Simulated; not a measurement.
# Simulated emission lines of MoS₂

MoS₂, hexagonal, space group P6₃/mmc (No. 194), with a = 3.169 Å and c = 12.324 Å. Calculated with the PBEsol functional (a plane-wave cutoff of 420 eV and 12 × 12 × 4 k-points); the density of states was taken on 18 × 18 × 4 k-points. Each emission line was made from the density of states around the emitting atom, broadened by 0.5 eV (Gaussian, full width) and by the core hole's lifetime, without transition matrix elements; energies count from the valence-band top, not from the core level.

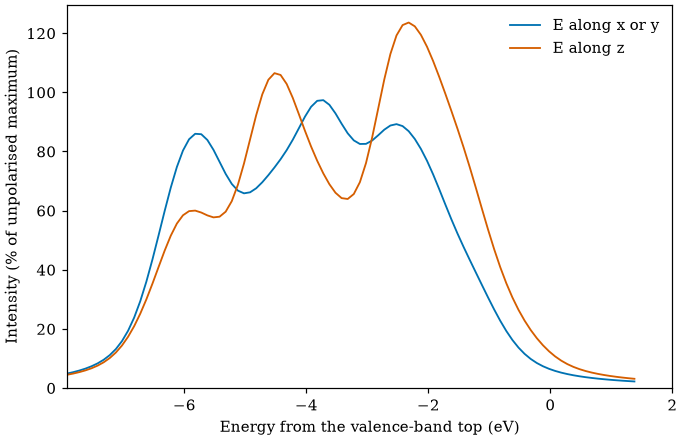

Peaks of over 60 % of a curve's maximum lie at −5.8, −3.7 and −2.5 eV with E along x or y; −4.5 and −2.3 eV with E along z. The S K-beta line shows p states of S, and light polarised along an axis picks the p orbitals that point along it. The difference between the curves is the anisotropy of these orbitals in the crystal.

Run time: 24 s on 4 threads of Intel Xeon at 2.50GHz (Skylake/Cascade Lake), shared host (SCF and DOS, PBEsol, MoS2, 6 atoms, k-mesh 12×12×4, cutoff 420 eV, dense mesh 18×18×4).
